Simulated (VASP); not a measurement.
# GeS: density of states

GeS, orthorhombic, space group Pnma (No. 62), with a = 10.519 Å, b = 3.601 Å and c = 4.398 Å. Computed with r²SCAN+rVV10 in VASP (4 × 11 × 9 k-points). The cell was relaxed with r²SCAN+rVV10. Zero is the top of the valence band.

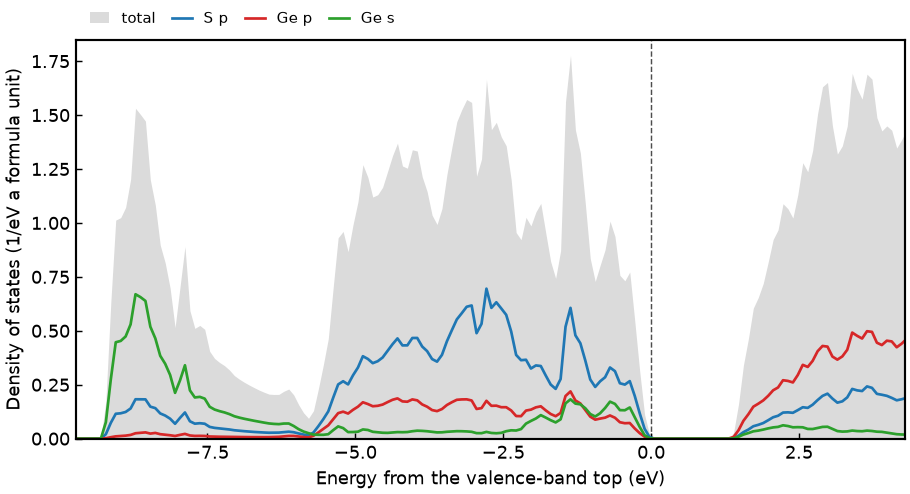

On the mesh of the run the filled and the empty states are 1.29 eV apart. From about −9.2 eV up to zero the filled states follow one another without a break and hold 8 electrons a formula unit. The run's other 12 electrons a formula unit lie deeper. Gaps from r²SCAN tend to fall short of measured ones. The curves by orbital count only what lies inside spheres round the atoms.

Run time: 3.9 min on 4 MPI ranks of Intel Xeon 6975P-C (Granite Rapids), shared host (VASP, SCF and DOS, r2SCAN+rVV10, GeS, 8 atoms, k-mesh 4×11×9, cutoff 410 eV).
